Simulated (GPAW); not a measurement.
# The band structure of SnO₂

Cassiterite (SnO₂) in the tetragonal space group P4₂/mnm, with a = 4.738 Å and c = 3.187 Å. The bands below were taken from a PBE calculation by GPAW (a plane-wave cutoff of 600 eV). Dots are the computed points. Zero is the top of the valence band.

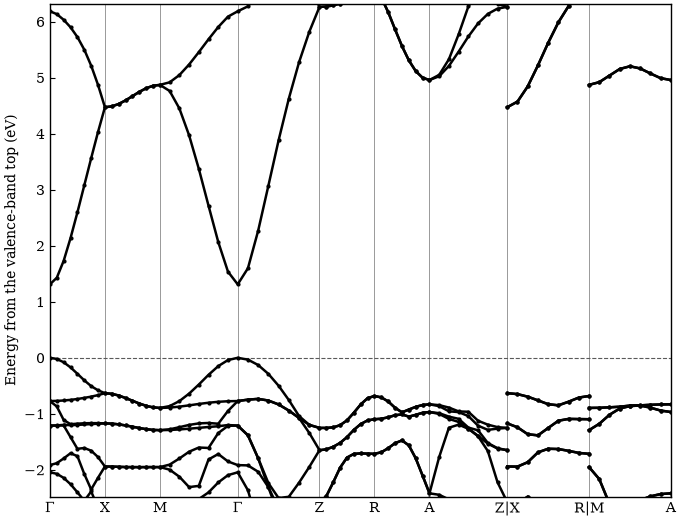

## Exercises

1. Where on the path is the highest filled state?
2. Where does the lowest empty state lie?
3. Is the gap on this path direct, and how large is it?

## Answers

1. At Γ.
2. At Γ.
3. Direct, 1.31 eV.

PBE as a rule gives too small a gap, so the measured one is probably larger. Spin–orbit coupling is left out; with Sn in the crystal it would split and shift some of these bands, gaps included.

Wall times in the study that this comes from, which may hold more runs than are used here (GPAW, PBE, SnO2, 6 atoms, cutoff 600 eV), all on 4 MPI ranks of AMD EPYC 9R14 (Zen 4), shared host:

| run | k-mesh | wall time |
| --- | --- | --- |
| SCF | 6×6×8 | 32 s |
| bands | – | 26 s |

Each time is that of one step. Some steps read the files of earlier runs, which need not all be listed here.
